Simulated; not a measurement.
# BrCl: single points about a listed cell, part 2 of 2

How do energy, forces, pressure and gap of BrCl change under random distortions, further strains and shifts, swapped elements, distortions that keep the symmetry, other functionals? Each case is one self-consistent run.

DFT PBEsol, scalar-relativistic, plane waves, PAW. The steps go on from the part before.

## (6) Substitution of an element, cell strained: Br → F

Input file input.yaml:

```yaml
crystal:
  lattice:
    - [3.011640785, -2.0142059239, 0.0]
    - [3.011640785, 2.0142059239, 0.0]
    - [0.0, 0.0, 6.6070065321]
  atoms:
    - { symbol: F, position: [0.9955603389, 0.0044396611, 0.3742910768] }
    - { symbol: F, position: [0.0044396611, 0.9955603389, 0.8742910768] }
    - { symbol: Cl, position: [0.2905698841, 0.7094301159, 0.6257089232] }
    - { symbol: Cl, position: [0.7094301159, 0.2905698841, 0.1257089232] }
basis:
  ecutwfc: 420
kpoints:
  mp_grid: { grid: [8, 8, 4] }
hamiltonian:
  xc: pbesol
scf:
  occupations: { method: gaussian, width: 0.02 }
output:
  forces: true
  stress: true
  eigenvalues: true
```

Output (excerpt; [...] marks lines left out):

```text
Warning: RAYON_NUM_THREADS=1 ignored (pool sized by the plan → 1); use --threads N
[...]
Pseudopotentials: kind: paw
Pseudopotential: F, paw, valence charge 7, recommended cutoff 420 eV (normal), F.paw
Pseudopotential: Cl, paw, valence charge 7, recommended cutoff 420 eV (normal), Cl.paw
Functional definition: PBEsol
[...]
Crystal: 4 atoms, lattice volume = 80.157 Å³
Basis set: ecut = 420 eV, 1547 PW (Γ), exchange–correlation on 50×50×90 points (8 copies of the dense FFT grid, shifted against one another)
Bands: 18, of which v1, the nominal top of the filled ones, is band 14 counted from 1 (13 counted from 0)
Symmetry: 4 space group operations
Space group: Cmc21 (ITA 36), of the structure as read, at distance tolerance 4.3e-5 Å
k-points: 63 of 256 (time reversal used)
[...]
SCF iter   1: F=—  HF=-3716.952505 eV  |F-HF|=—  |Δ(HF+E_count)|=         —  Δρ=1.25e-2  dr2=7.30e-2  ethr=1.77e-3  ⟨swp⟩=5.9  Hψ=5951  notcnv=0
[...]
SCF iter   7: F=-3716.935180 eV  HF=-3716.935180 eV  |F-HF|=9.72e-9  |Δ(HF+E_count)|=   2.82e-7  Δρ=3.08e-6  dr2=6.42e-9  ethr=3.57e-10  ⟨swp⟩=5.5  Hψ=4965  notcnv=0
[...]
SCF converged after 7 iterations
Free energy (F): -3716.935180 eV
[...]
E sigma→0 (E₀):  -3716.935180 eV
Fermi energy:    0.627638 eV
[...]
--- Forces (eV/Å), atoms counted from 1 ---
  atom   1  F      0.00000000     0.10675087    -0.15640084
  atom   2  F      0.00000000    -0.10675087    -0.15640084
  atom   3  Cl     0.00000000     0.47556237     0.15638829
  atom   4  Cl     0.00000000    -0.47556237     0.15638829
[...]
--- Stress (GPa, compression-positive) ---
        0.621022       0.000000      -0.000000
        0.000000      -1.781825      -0.000000
       -0.000000      -0.000000      -4.261546
  P = ⅓ Tr σ = -1.8074 GPa (-18.074 kbar)
--- Band table (eV; the first three rows and the last of 63) ---
  k-point 0: bands = ["-22.1492", "-21.8750", "-14.2805", "-13.1931", "-6.2744", "-4.4502", "-2.9721", "-2.8977", "-2.6186", "-2.5025", "-1.4552", "-0.8255", "-0.3715", "0.1132", "1.5708", "2.2751", "7.6790", "10.0740"]
[...]
```

Wall time 4.8 s (1 thread of an x86-64 CPU, shared host); peak memory 0.43 GiB.

## (7) A change within the space group

The change: strain xx, yy, zz, yz, xz, xy = +1.7, +2.5, -6.9, +0.0, +0.0, +0.0 %; atoms moved by 0.03 Å root mean square, at most 0.04 Å.

Input file input.yaml:

```yaml
crystal:
  lattice:
    - [4.0921183654, -2.5774930126, 0.0]
    - [4.0921183654, 2.5774930126, 0.0]
    - [0.0, 0.0, 7.2789627536]
  atoms:
    - { symbol: Br, position: [1.0022165716, -0.0022165716, 0.3739143755] }
    - { symbol: Br, position: [-0.0022165716, 1.0022165716, 0.8739143755] }
    - { symbol: Cl, position: [0.2830788796, 0.7169211204, 0.6260856245] }
    - { symbol: Cl, position: [0.7169211204, 0.2830788796, 0.1260856245] }
basis:
  ecutwfc: 420
kpoints:
  mp_grid: { grid: [6, 6, 4] }
hamiltonian:
  xc: pbesol
scf:
  occupations: { method: gaussian, width: 0.02 }
output:
  forces: true
  stress: true
  eigenvalues: true
```

Output (excerpt; [...] marks lines left out):

```text
Warning: RAYON_NUM_THREADS=1 ignored (pool sized by the plan → 1); use --threads N
[...]
[... 4 set-up lines as earlier in the session ...]
[...]
Crystal: 4 atoms, lattice volume = 153.548 Å³
Basis set: ecut = 420 eV, 3009 PW (Γ), exchange–correlation on 72×72×100 points (8 copies of the dense FFT grid, shifted against one another)
Bands: 18, of which v1, the nominal top of the filled ones, is band 14 counted from 1 (13 counted from 0)
[... 1 set-up line as earlier in the session ...]
Space group: Cmc21 (ITA 36), of the structure as read, at distance tolerance 5.4e-5 Å
k-points: 39 of 144 (time reversal used)
[...]
SCF iter   1: F=—  HF=-7594.712182 eV  |F-HF|=—  |Δ(HF+E_count)|=         —  Δρ=3.36e-3  dr2=2.71e-2  ethr=1.77e-3  ⟨swp⟩=7.8  Hψ=4504  notcnv=0
[...]
SCF iter   6: F=-7594.706705 eV  HF=-7594.706705 eV  |F-HF|=3.07e-8  |Δ(HF+E_count)|=   4.92e-7  Δρ=2.96e-6  dr2=1.81e-8  ethr=3.57e-10  ⟨swp⟩=6.9  Hψ=3577  notcnv=0
[...]
SCF converged after 6 iterations
Free energy (F): -7594.706705 eV
[...]
E sigma→0 (E₀):  -7594.706705 eV
Fermi energy:    0.971054 eV
[...]
--- Forces (eV/Å), atoms counted from 1 ---
  atom   1  Br     0.00000000     0.00744676     0.03496349
  atom   2  Br     0.00000000    -0.00744676     0.03496349
  atom   3  Cl     0.00000000    -0.59818747    -0.03496529
  atom   4  Cl     0.00000000     0.59818747    -0.03496529
[...]
--- Stress (GPa, compression-positive) ---
       -0.157064       0.000000      -0.000000
        0.000000       1.708394       0.000000
       -0.000000       0.000000       3.393506
  P = ⅓ Tr σ = 1.6483 GPa (16.483 kbar)
--- Band table (eV; the first three rows and the last of 39) ---
  k-point 0: bands = ["-16.6934", "-15.3315", "-14.5937", "-12.3561", "-6.3287", "-5.0039", "-3.2748", "-2.6049", "-2.4076", "-2.3832", "-2.1097", "-1.3811", "-1.0766", "-0.3494", "2.2993", "2.8947", "5.0731", "6.7765"]
[...]
```

It took 5.6 s on 1 thread of an x86-64 CPU, shared host; peak memory 0.4 GiB.

## (8) Random moves and strain, cell strained

Against the listed cell: strain xx, yy, zz, yz, xz, xy = -3.2, -2.6, -5.9, +3.0, -1.9, +0.6 %; atoms moved by 0.06 Å root mean square, at most 0.08 Å.

Input file input.yaml:

```yaml
crystal:
  lattice:
    - [3.8805468118, -2.4241855884, -0.1512529129]
    - [3.912085777, 2.4746658098, -0.0003487729]
    - [-0.1472717461, 0.23463369, 7.3605370665]
  atoms:
    - { symbol: Br, position: [0.9865463873, -0.0051873832, 0.3775393551] }
    - { symbol: Br, position: [0.0116603945, 0.9902971088, 0.8737048674] }
    - { symbol: Cl, position: [0.2837741966, 0.7157165545, 0.6241803468] }
    - { symbol: Cl, position: [0.7180170336, 0.2991757079, 0.1245754307] }
basis:
  ecutwfc: 420
kpoints:
  mp_grid: { grid: [6, 6, 4] }
hamiltonian:
  xc: pbesol
scf:
  occupations: { method: gaussian, width: 0.02 }
output:
  forces: true
  stress: true
  eigenvalues: true
  populations: true
```

Output (excerpt; [...] marks lines left out):

```text
Warning: RAYON_NUM_THREADS=1 ignored (pool sized by the plan → 1); use --threads N
[...]
[... 4 set-up lines as earlier in the session ...]
[...]
Crystal: 4 atoms, lattice volume = 140.294 Å³
Basis set: ecut = 420 eV, 2737 PW (Γ), exchange–correlation on 64×64×100 points (8 copies of the dense FFT grid, shifted against one another)
Bands: 18, of which v1, the nominal top of the filled ones, is band 14 counted from 1 (13 counted from 0)
[... 1 set-up line as earlier in the session ...]
Space group: P1 (ITA 1), of the structure as read, at distance tolerance 5.2e-5 Å
k-points: 76 of 144 (time reversal used)
[...]
Free energy (F): -7594.557085 eV
[...]
E sigma→0 (E₀):  -7594.557085 eV
Fermi energy:    1.445325 eV
[...]
--- Forces (eV/Å), atoms counted from 1 ---
  atom   1  Br     0.14225219     0.30160232    -0.38205788
  atom   2  Br     0.03113509     0.30876680     0.23192495
  atom   3  Cl    -0.12804601    -1.25141834     1.26880827
  atom   4  Cl    -0.04533785     0.64106055    -1.11867175
[...]
--- Stress (GPa, compression-positive) ---
       -0.210725       0.122962      -0.179192
        0.122962       2.921021      -3.754469
       -0.179192      -3.754467       5.666377
  P = ⅓ Tr σ = 2.7922 GPa (27.922 kbar)
--- Band table (eV; the first three rows and the last of 76) ---
  k-point 0: bands = ["-16.3012", "-14.7513", "-14.0285", "-11.6333", "-5.8737", "-4.3017", "-2.6911", "-2.0388", "-1.7217", "-1.6783", "-1.4758", "-0.6850", "-0.5265", "0.3396", "2.6768", "3.9978", "5.6990", "7.2619"]
[...]
--- Löwdin populations: 4 sites ---
  site symbol       q [e]
     0     Br      6.8522
     1     Br      6.9055
     2     Cl      6.9917
     3     Cl      7.0624
  spilling = 0.006719 (of n_electrons = 28.000000)
```

Run time: 13 s. Hardware: 1 thread of an x86-64 CPU, shared host; peak memory 0.49 GiB.

Per atom:

```
atom  Löwdin electrons
 Br1              6.85
 Br2              6.91
 Cl3              6.99
 Cl4              7.06
```

The Löwdin counts miss 0.19 of the 28 electrons, which the atomic orbitals do not span, so they are no charges.

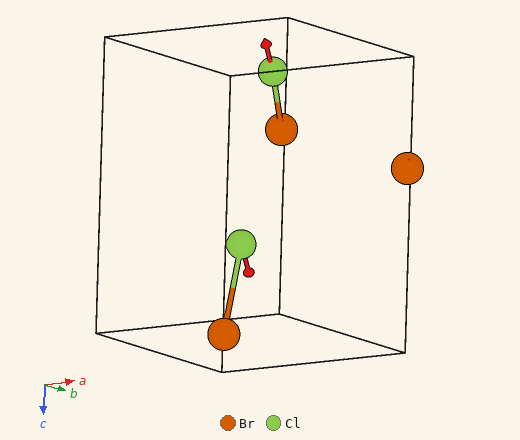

The distorted cell with the forces as red arrows; the longest stands for 1.79 eV/Å.

## (9) A change within a subgroup

What differs from the listed cell: strain xx, yy, zz, yz, xz, xy = +2.1, +0.8, -4.6, +0.0, +0.0, +0.2 %; atoms moved by 0.10 Å root mean square, at most 0.12 Å.

Input file input.yaml:

```yaml
crystal:
  lattice:
    - [4.106053133, -2.5288745191, 0.0]
    - [4.1138498469, 2.5413536807, 0.0]
    - [0.0, 0.0, 7.4650272698]
  atoms:
    - { symbol: Br, position: [1.0042405655, 0.0043095529, 0.366010846] }
    - { symbol: Br, position: [-0.0042405655, 0.9956904471, 0.866010846] }
    - { symbol: Cl, position: [0.2581500795, 0.7247909251, 0.633989154] }
    - { symbol: Cl, position: [0.7418499205, 0.2752090749, 0.133989154] }
basis:
  ecutwfc: 420
kpoints:
  mp_grid: { grid: [6, 6, 4] }
hamiltonian:
  xc: pbesol
scf:
  occupations: { method: gaussian, width: 0.02 }
output:
  forces: true
  stress: true
  eigenvalues: true
```

Output (excerpt; [...] marks lines left out):

```text
Warning: RAYON_NUM_THREADS=1 ignored (pool sized by the plan → 1); use --threads N
[...]
[... 4 set-up lines as earlier in the session ...]
[...]
Crystal: 4 atoms, lattice volume = 155.559 Å³
Basis set: ecut = 420 eV, 3033 PW (Γ), exchange–correlation on 72×72×100 points (8 copies of the dense FFT grid, shifted against one another)
Bands: 18, of which v1, the nominal top of the filled ones, is band 14 counted from 1 (13 counted from 0)
Symmetry: 2 space group operations
Space group: P21 (ITA 4), of the structure as read, at distance tolerance 5.4e-5 Å
k-points: 60 of 144 (time reversal used)
[...]
SCF iter   1: F=—  HF=-7594.561084 eV  |F-HF|=—  |Δ(HF+E_count)|=         —  Δρ=3.64e-3  dr2=2.84e-2  ethr=1.77e-3  ⟨swp⟩=8.1  Hψ=7225  notcnv=0
[...]
SCF iter   6: F=-7594.554477 eV  HF=-7594.554477 eV  |F-HF|=4.64e-8  |Δ(HF+E_count)|=   7.96e-7  Δρ=4.00e-6  dr2=3.58e-8  ethr=3.57e-10  ⟨swp⟩=7.0  Hψ=5789  notcnv=0
[...]
SCF converged after 6 iterations
Free energy (F): -7594.554477 eV
[...]
E sigma→0 (E₀):  -7594.554477 eV
Fermi energy:    1.040255 eV
[...]
--- Forces (eV/Å), atoms counted from 1 ---
  atom   1  Br    -0.06947341    -0.37244700     0.67361430
  atom   2  Br     0.06947341     0.37244700     0.67361430
  atom   3  Cl    -0.05561118    -1.22251441    -0.67361307
  atom   4  Cl     0.05561118     1.22251441    -0.67361307
[...]
--- Stress (GPa, compression-positive) ---
       -0.152438       0.151797       0.000000
        0.151797       3.316239       0.000000
        0.000000       0.000000       6.016570
  P = ⅓ Tr σ = 3.0601 GPa (30.601 kbar)
--- Band table (eV; the first three rows and the last of 60) ---
  k-point 0: bands = ["-16.9924", "-15.8746", "-14.4516", "-12.2696", "-6.7032", "-4.9977", "-3.4775", "-2.7483", "-2.7169", "-2.6145", "-1.7189", "-1.4132", "-1.2847", "-0.2767", "2.3217", "3.3304", "4.9007", "6.4843"]
[...]
```

Wall time 8.7 s (1 thread of an x86-64 CPU, shared host); peak memory 0.47 GiB.

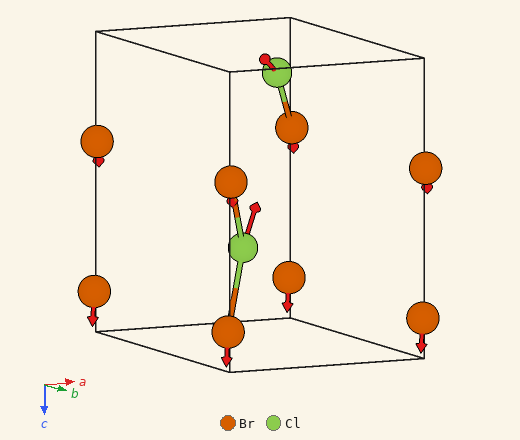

The distorted cell with the forces as red arrows; the longest stands for 1.40 eV/Å.

## (10) Summary of results

This closing draws on all 2 parts.

| step | case | energy (meV/atom) | pressure (GPa) | largest force (eV/Å) | gap on the mesh (eV) |
| --- | --- | --- | --- | --- | --- |
| 2 | a change within a subgroup | +0.0 | -0.7 | 1.21 | 1.31 |
| 3 | functional and cell changed: r2SCAN | n/a | -1.6 | 0.48 | 1.91 |
| 4 | functional and cell changed: r2SCAN | n/a | -4.1 | 1.45 | 1.31 |
| 6 | substitution of an element, cell strained: Br → F | n/a | -1.8 | 0.50 | 1.03 |
| 7 | a change within the space group | -25.4 | 1.6 | 0.60 | 2.21 |
| 8 | random moves and strain, cell strained | +12.0 | 2.8 | 1.79 | 1.75 |
| 9 | a change within a subgroup | +12.7 | 3.1 | 1.40 | 2.32 |

Energies are counted from step 2, with the smearing taken to zero. Other atoms or functionals have another zero of energy (n/a). 

**Reading.** Among the distorted cells of the listed formula and level the largest force, 1.79 eV/Å, acts on Cl3 in step 8. Among the distorted cells of the listed formula and level the gap runs from 1.31 eV to 2.32 eV.

These are semilocal Kohn-Sham gaps, which aren't the measured quantity. Such gaps usually fall short of the measured ones.
